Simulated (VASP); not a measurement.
# Infrared spectrum of Te from first principles

Tellurium (Te, space group P3₁21, No. 152), with a = 4.508 Å and c = 5.961 Å. The modes were computed with PBE in VASP (8 × 8 × 6 k-points), at the computed lattice constants. Each line is drawn with a width of 4 cm⁻¹, chosen for the plot; the lines are those of transverse modes, and the longitudinal ones of polar modes lie higher.

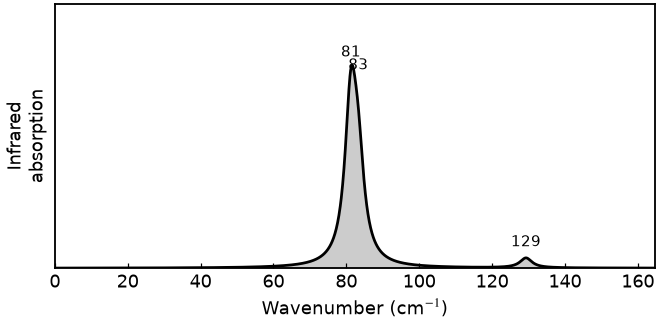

Of the 9 modes at the zone centre three are acoustic. The other 6 lie at four frequencies. In the infrared spectrum the mode at 81.3 cm⁻¹ is the strongest.

| frequency (cm⁻¹) | modes | infrared (strongest = 100) |
| --- | --- | --- |
| 81.3 | 2 | 100 |
| 83.3 | 1 | 51 |
| 107.1 | 1 | 0 |
| 129.3 | 2 | 6.2 |

Its chains are held together partly by dispersion forces, which PBE leaves out, so the cell and its soft modes are uncertain.

Run time: 15 min on 2 MPI ranks of Intel Xeon Platinum 8259CL at 2.50GHz (Skylake/Cascade Lake), shared host (VASP, DFPT phonons and dielectric response, PBE, Te, 3 atoms, k-mesh 8×8×6, cutoff 450 eV).
